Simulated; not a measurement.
**MnZn3 (Pm-3m): exchange couplings and spin waves**

Aim: map the magnet MnZn3 (Pm-3m) on a Heisenberg model by the force theorem, and read spin waves, ordering temperature and anisotropy.

Computed with an electronic-structure code (DFT PBEsol, scalar-relativistic, plane waves, PAW, unless a step's input says otherwise).

## 1. The structure to begin with

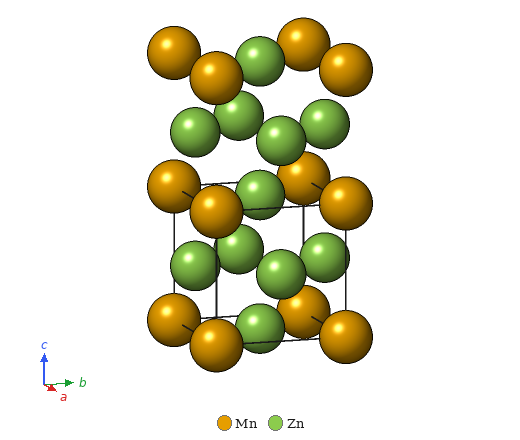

The starting structure, seen slightly off an axis (manganese amber, zinc green). 1×1×2 cells are drawn. Atoms on the faces are drawn again on the opposite ones.

Structure file:

```
Mn Zn
1.0
     3.86000    0.00000    0.00000
     0.00000    3.86000    0.00000
     0.00000    0.00000    3.86000
Mn Zn
1 3
Direct
  0.00000 0.00000 0.00000
  0.00000 0.50000 0.50000
  0.50000 0.00000 0.50000
  0.50000 0.50000 0.00000
```

The cell is the deposited one, not relaxed. At PBEsol, an earlier run found -8.84 GPa for this cell of 14.378 Å³/atom (10×10×10 mesh), a metal on this mesh, moments in the atoms' spheres Mn 3.02; Zn -0.07 μB. The cell is stretched at this level.

## 2. Exchange couplings, spin waves and anisotropy by the force theorem

input.yaml

```yaml
crystal:
  lattice:
    - [3.8600009844, 0.0, 0.0]
    - [0.0, 3.8600009844, 0.0]
    - [0.0, 0.0, 3.8600009844]
  atoms:
    - { symbol: Mn, position: [0.0, 0.0, 0.0], spin: 3.33 }
    - { symbol: Zn, position: [0.0, 0.5, 0.5] }
    - { symbol: Zn, position: [0.5, 0.0, 0.5] }
    - { symbol: Zn, position: [0.5, 0.5, 0.0] }
basis:
  ecutwfc: 420
  ecutrho_ratio: 4
kpoints:
  mp_grid: { grid: [8, 8, 8] }
  band_path:
    path:
      - [[0.0, 0.0, 0.0], [0.0, 0.5, 0.0], [0.5, 0.5, 0.0], [0.0, 0.0, 0.0], [0.5, 0.5, 0.5], [0.0, 0.5, 0.0]]
      - [[0.5, 0.5, 0.5], [0.5, 0.5, 0.0]]
    npoints: 6
hamiltonian:
  xc: pbesol
scf:
  occupations: { method: gaussian, width: 0.05 }
  lower_state_search: "off"
output:
  forces: true
  stress: true
  eigenvalues: true
  populations: true
  eigenstates:
    nscf_kmesh: { grid: [8, 8, 8] }
    top_band: c56
    exchange_couplings: { magnetic: [{ site: 0 }] }
    magnetocrystalline_anisotropy: {}
magnetization:
  spin_polarized: true
checkpoint:
  read: start.run
  write: ck
  compress: false
  write_wavefunctions: false
  write_every: 100000
```

start.run is the folder with the converged state of an earlier run on this cell.

Run with:

```bash
dft run input.yaml --threads 4 --pin off --max-ram 9216MiB --backend cpu --events-out ev --progress --plain --runs-dir out
```

What it wrote:

```text
Warning: checkpoint.read: spin seed differs: saved 6e5b20edff2c…, current 14f4fb3e9290…; the loaded state replaces the seed-built initial guess (but the starting_ns of a DFT+U solve that opens without the state's occupation matrices), so the run may converge into the producing seed's basin, or, where the symmetry group that follows from this deck's starting moments and starting_ns does not hold the saved magnetisation, lose that magnetisation at its first build. Where atoms have moved since the state was saved, this difference can also decide whether moments are moved with them. A self-consistent run of this deck without the state starts from its starting moments and, under a DFT+U term, its starting_ns
Warning: RAYON_NUM_THREADS=4 ignored (pool sized by the plan → 4); use --threads N
Engine: dft, x86_64-unknown-linux-gnu
Pseudopotentials: kind: paw
Pseudopotential: Mn, paw, valence charge 15, recommended cutoff 420 eV (normal), Mn.paw
Pseudopotential: Zn, paw, valence charge 12, recommended cutoff 420 eV (normal), Zn.paw
Functional definition: PBEsol
  exchange = pbesol_x
  correlation = pbesol_c
Crystal: 4 atoms, lattice volume = 57.513 Å³
Basis set: ecut = 420 eV, 1141 PW (Γ), exchange–correlation on 54×54×54 points (8 copies of the dense FFT grid, shifted against one another)
Bands: 33, of which v1, the nominal top of the filled ones, is band 26 counted from 1 (25 counted from 0)
Symmetry: 48 space group operations
Space group: Pm-3m (ITA 221), of the structure as read, at distance tolerance 3.9e-5 Å
Magnetic group: BNS 221.92 (UNI 1594), of the structure as read, at distance tolerance 3.9e-5 Å
k-points: 35 of 512
Non-local potential: Mn, projectors of the file, l = 0: 3, l = 1: 2, l = 2: 3, l = 3: 1
Non-local potential: Zn, projectors of the file, l = 0: 2, l = 1: 2, l = 2: 3, l = 3: 1
PAW form: soft (Blöchl's): semilocal exchange-correlation on the pseudo side does not see the compensation charge
PAW frozen core: Mn, regenerated for the run's functional, and the local potential with it (the file was generated under x = pbe(κ = 0.804, μ = 0.2195149727645171), c = pbe(β = 0.06672455060314922))
PAW frozen core: Zn, regenerated for the run's functional, and the local potential with it (the file was generated under x = pbe(κ = 0.804, μ = 0.2195149727645171), c = pbe(β = 0.06672455060314922))
PAW one-centre angular grid: Mn, 590 points (default); XC on 64 Gauss nodes
PAW one-centre angular grid: Zn, 590 points (default); XC on 64 Gauss nodes
Initial density: read from a saved state, or passed on in memory by an earlier SCF of this step, an earlier step, the calling program or the single point that the run made first
Stability of the state it starts from, as read at its close in the collinear treatment: not read negative (Ritz values of 1 − χ₀K, real part plus size of imaginary part, from 0.76 to 0.93, by its mixing steps under the symmetry group of the SCF that read it); its run was given moments
Starting moments: Σ|m| = 3.33 μB on 1 of 4 sites; this step starts from the density that it was given
Initial wavefunctions: pseudopotential atomic-orbital guess
Functional: x = pbesol(κ = 0.804, μ = 0.12345679012345678), c = pbesol(β = 0.046)
iter 1 solved again at ethr=1.94e-7 eV; its pass at ethr=3.10e-3 eV (dr2=9.91e-5 eV) is discarded
SCF iter   1: F=—  HF=-13711.354875 eV  |F-HF|=—  |Δ(HF+E_count)|=         —  Δρ=1.80e-3 (↑1.32e-3 ↓1.80e-3)  dr2=3.59e-4  dr2_m=1.27e-3  M=2.814 μB ∫|m|=3.549 μB  β_m=0.30  ethr=1.94e-7  ⟨swp⟩=3.1  Hψ=15913  notcnv=0
eigensolver tolerance schedule calibrated: the retry pair's looser diagonalisation under-reported the residual by θ = 0.72 (0.17/decade); ethr = c·dr2/N_el runs at the constant in force after the calibration composes with the one it found (an armed cap, an earlier calibration), c = 3.4e-2
preconditioner: auto → Kerker (q_TF=auto, 2.674 Å⁻¹)  [metal: Δε(μ)=0.013 eV  Ē_g=10.166 eV  σ=0.050 eV  W_gap=0.14  n_scr=18 (ndim 8)  ℏωp=32.1 eV  f_vac=0.000  D(μ)=2.04/eV (n_scr^D=18)]
spin=Collinear: Kerker preconditioning applied to the charge; magnetization (m = ρ↑ − ρ↓) channel mixes plain (no charge-response kernel on spin).
SCF iter   2: F=—  HF=-13711.355016 eV  |F-HF|=—  |Δ(HF+E_count)|=   1.40e-4  Δρ=1.27e-3 (↑1.27e-3 ↓1.21e-3)  dr2=7.07e-5  dr2_m=8.05e-4  M=2.815 μB ∫|m|=3.552 μB  β_m=0.65  ethr=1.94e-7  ⟨swp⟩=1.6  Hψ=2562  notcnv=0
SCF iter   3: F=—  HF=-13711.355521 eV  |F-HF|=—  |Δ(HF+E_count)|=   5.05e-4  Δρ=1.21e-3 (↑8.93e-4 ↓1.21e-3)  dr2=2.63e-3  dr2_m=1.88e-5  M=2.820 μB ∫|m|=3.563 μB  β_m=0.25  ethr=4.67e-8  ⟨swp⟩=3.0  Hψ=4633  notcnv=0  recentre
SCF iter   4: F=—  HF=-13711.355185 eV  |F-HF|=—  |Δ(HF+E_count)|=   3.36e-4  Δρ=6.32e-4 (↑6.32e-4 ↓5.89e-4)  dr2=3.07e-5  dr2_m=1.94e-4  M=2.818 μB ∫|m|=3.558 μB  β_m=0.58  ethr=4.67e-8  ⟨swp⟩=2.9  Hψ=4577  notcnv=0
SCF iter   5: F=—  HF=-13711.355229 eV  |F-HF|=—  |Δ(HF+E_count)|=   4.32e-5  Δρ=2.45e-5 (↑2.28e-5 ↓2.45e-5)  dr2=1.56e-6  dr2_m=1.15e-7  M=2.820 μB ∫|m|=3.565 μB  β_m=0.79  ethr=2.02e-8  ⟨swp⟩=2.0  Hψ=3969  notcnv=0
SCF iter   6: F=—  HF=-13711.355228 eV  |F-HF|=—  |Δ(HF+E_count)|=   1.78e-7  Δρ=1.43e-5 (↑1.13e-5 ↓1.43e-5)  dr2=3.91e-7  dr2_m=1.37e-8  M=2.820 μB ∫|m|=3.565 μB  β_m=0.83  ethr=1.03e-9  ⟨swp⟩=2.0  Hψ=3855  notcnv=0
SCF iter   7: F=—  HF=-13711.355228 eV  |F-HF|=—  |Δ(HF+E_count)|=   2.95e-8  Δρ=1.25e-5 (↑1.25e-5 ↓9.23e-6)  dr2=2.56e-7  dr2_m=2.55e-9  M=2.820 μB ∫|m|=3.565 μB  β_m=0.69  ethr=6.60e-11  ⟨swp⟩=5.8  Hψ=10326  notcnv=0
SCF iter   8: F=-13711.355228 eV  HF=-13711.355228 eV  |F-HF|=1.36e-8  |Δ(HF+E_count)|=   9.91e-8  Δρ=4.81e-6 (↑4.81e-6 ↓1.49e-6)  dr2=1.82e-8  dr2_m=2.51e-9  M=2.820 μB ∫|m|=3.565 μB  ethr=6.60e-11  ⟨swp⟩=2.9  Hψ=8631  notcnv=0
SCF 1 converged in 8 iterations: F = -13711.355228 eV  dr2 = 1.82e-8
NSCF: frozen V_eff on 38 k-points
NSCF: frozen V_eff on 35 k-points
Magnetocrystalline anisotropy: 0 of 35 k-points coupled
Magnetocrystalline anisotropy: 35 of 35 k-points coupled
Exchange couplings: 0 of 2 parts done
Exchange couplings: 1 of 2 parts done
Exchange couplings: 0 of 3 parts done
Exchange couplings: 1 of 3 parts done
Exchange couplings: 2 of 3 parts done
SCF converged after 8 iterations
Magnetization: 2.8200 μB (26.9100 up, 24.0900 down)
Absolute magnetization: 3.5595 μB (∫|ρ↑−ρ↓|, with the PAW one-centre terms)
Spin contamination: 0.2749 ħ² per cell (⟨S²⟩ above its minimum at these occupations)
Per-site moments (μB) at R_I (Å): [(3.069014310630221, 1.1258910594755953), (-0.07136918056436214, 1.1258910594755953), (-0.07136918056436206, 1.1258910594755953), (-0.07136918056436264, 1.1258910594755953)]
Free energy (F): -13711.355228 eV
Harris-Foulkes:  -13711.355228 eV  (|F-HF|=1.36e-8)
Internal energy: -13711.352771 eV  (E = F + TS)
E sigma→0 (E₀):  -13711.354000 eV
Entropy (-TS):   -0.002457 eV (-0.614 meV/atom)
Fermi energy:    12.109898 eV
--- Per-component energies (eV) ---
  E_band       = -75.764330
  E_kinetic    = 697.818187
  E_local      = -6416.379791  (includes V_loc(G=0)·N_el)
  E_nonlocal   = 2081.066282
  E_hartree    = 2669.515523
  E_xc         = -521.328563
  E_vxc        = -304.307751  (∫ρ·V_xc dr)
  E_paw        = -6635.368635  (= ΣΔE_a)
  E_vpaw       = -1472.998178  (= ΣTr[D̂ρ^β])
  E_aug_tail   = -0.001038  (compensation charges beyond the density's cutoff)
  E_ewald      = -5589.236451
  E_core_change = 2.561715  (= ΣΔE_core)
  E_smearing   = -0.002457  (= −TS)
  E_closure    = -0.000000  (closes the sum)
  Σ components = -13711.355228   (vs F -13711.355228, Δ=0.00e0)
--- Forces (eV/Å), atoms counted from 1 ---
  atom   1  Mn     0.00000000    -0.00000000    -0.00000000
  atom   2  Zn     0.00000000    -0.00000000    -0.00000000
  atom   3  Zn     0.00000000    -0.00000000     0.00000000
  atom   4  Zn     0.00000000    -0.00000000    -0.00000000
  max |Σ_I F_I| component: 5.88e-29 eV/Å
--- Stress (GPa, compression-positive) ---
       -8.618912       0.000000       0.000000
        0.000000      -8.618912       0.000000
        0.000000       0.000000      -8.618912
  P = ⅓ Tr σ = -8.6189 GPa (-86.189 kbar)
--- Band table (eV; the first three rows and the last of 70) ---
  k-point 0 ↑: bands = ["-68.0612", "-36.9405", "-36.9405", "-36.9405", "2.2864", "4.1429", "4.3873", "4.3873", "4.3873", "4.4653", "4.4653", "5.1342", "5.1342", "5.1342", "5.4027", "5.4027", "5.6362", "5.6955", "5.6955", "5.6955", "9.7282", "9.7282", "10.6561", "10.6561", "10.6561", "11.9596", "11.9596", "11.9596", "15.8227", "15.8227", "16.5462", "21.2163", "21.2163"]
  k-point 1 ↑: bands = ["-68.0612", "-36.9409", "-36.9405", "-36.9405", "2.4497", "4.1829", "4.4058", "4.4197", "4.4197", "4.4840", "4.5141", "5.1174", "5.1378", "5.1378", "5.3756", "5.4045", "5.6120", "5.6292", "5.6292", "5.6955", "9.4476", "9.7298", "10.4498", "10.4498", "10.6530", "11.1983", "12.3639", "12.3639", "15.8397", "16.2536", "17.5359", "20.5958", "20.6837"]
  k-point 2 ↑: bands = ["-68.0612", "-36.9418", "-36.9404", "-36.9404", "2.9253", "4.2908", "4.4546", "4.5149", "4.5149", "4.5314", "4.6449", "5.0725", "5.1397", "5.1397", "5.3056", "5.4065", "5.4620", "5.4620", "5.5441", "5.6957", "8.2685", "9.7337", "10.1379", "10.1379", "10.6406", "10.6455", "13.2626", "13.2626", "15.8916", "16.5298", "19.1180", "19.1180", "19.4853"]
  k-point 34 ↓: bands = ["-64.8010", "-33.7416", "-33.7416", "-33.7416", "4.2645", "4.2645", "4.2645", "4.3133", "4.8641", "4.8641", "4.8641", "5.1460", "5.1460", "5.1460", "5.2784", "5.2784", "5.6113", "5.6113", "5.6113", "9.3263", "9.8236", "9.8236", "9.8236", "10.1619", "10.1619", "10.1619", "13.6621", "13.6621", "14.9536", "15.1415", "15.1415", "15.1415", "28.2210"]
--- Löwdin populations: 4 sites ---
  site symbol       q [e]    m [muB]
     0     Mn     15.2217     3.2323
     1     Zn     11.3273    -0.0441
     2     Zn     11.3273    -0.0441
     3     Zn     11.3273    -0.0441
  spilling = 0.035224 (of n_electrons = 51.000000)
```

It took 31 s on 4 threads of AMD EPYC 9R45 (Zen 5), shared host; peak memory 1.5 GiB.

In short: volume 14.378 Å³/atom, pressure -8.62 GPa, metallic, moments in the atoms' spheres Mn 3.07; Zn -0.07 μB.

The couplings, shell by shell. The energy is minus the sum of J e_i·e_j over ordered pairs of unit vectors, so each pair counts twice and positive J favours parallel moments:

```
atom  partner  distance (Å)  neighbours  J (meV)
 Mn1      Mn1          3.86           6    7.162
 Mn1      Mn1          5.46          12   -6.225
 Mn1      Mn1          6.69           8   10.843
 Mn1      Mn1          7.72           6   -1.633
 Mn1      Mn1          8.63          24    1.309
 Mn1      Mn1          9.46          24   -0.589
 Mn1      Mn1         10.92          12   -0.281
 Mn1      Mn1         11.58           6   -1.057
 Mn1      Mn1         11.58          24   -0.774
 Mn1      Mn1         12.21          24   -0.020
 Mn1      Mn1         12.80          24    0.559
 Mn1      Mn1         13.37           8   -0.165
 Mn1      Mn1         13.92          24   -0.122
 Mn1      Mn1         14.44          48    0.165
```

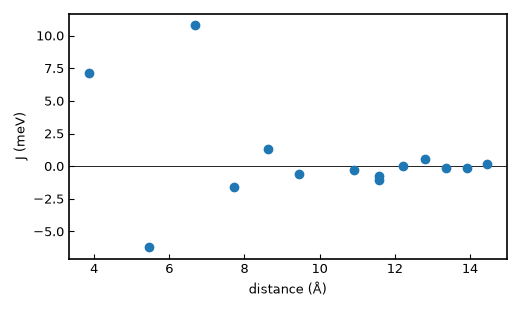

Exchange coupling against distance.

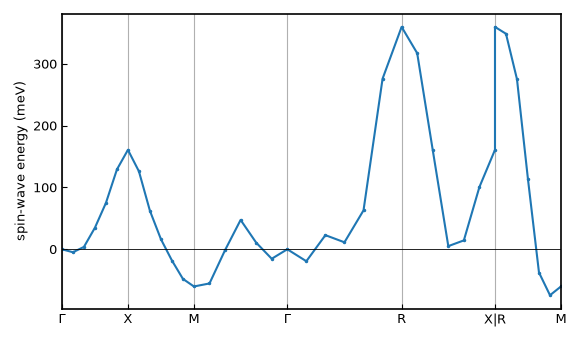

Adiabatic spin waves along the path; negative energies mark an unstable state.

Anisotropy by the force theorem, counted from the first direction:

```
         direction  energy (meV/cell)  spread over meshes (meV/cell)
(0.00, 0.00, 1.00)             0.0000                          0.000
(0.71, 0.71, 0.00)            -0.0007                          0.190
(0.58, 0.58, 0.58)            -0.0010                          0.127
```

## 3. Results

```
                       quantity                                value
                strongest shell  Mn–Mn at 6.69 Å, J = 10.843 meV × 8
  highest spin wave on the path                            359.8 meV
mean-field ordering temperature    620 K at q = (0.12, -0.50, -0.50)
                     anisotropy                         not resolved
```

In words: The shell that weighs most is Mn–Mn at 6.69 Å and favours parallel moments. A spin-wave branch goes negative, so this collinear order is unstable against turning the moments. Mean-field theory leaves out fluctuations and tends to put the ordering too high. The program gives no random-phase temperature (state not lowest). The couplings belong to the order typed, which need not be the compound's real one. The anisotropy, 0.0010 meV per cell, is smaller than its spread over meshes, so no easy axis is named.
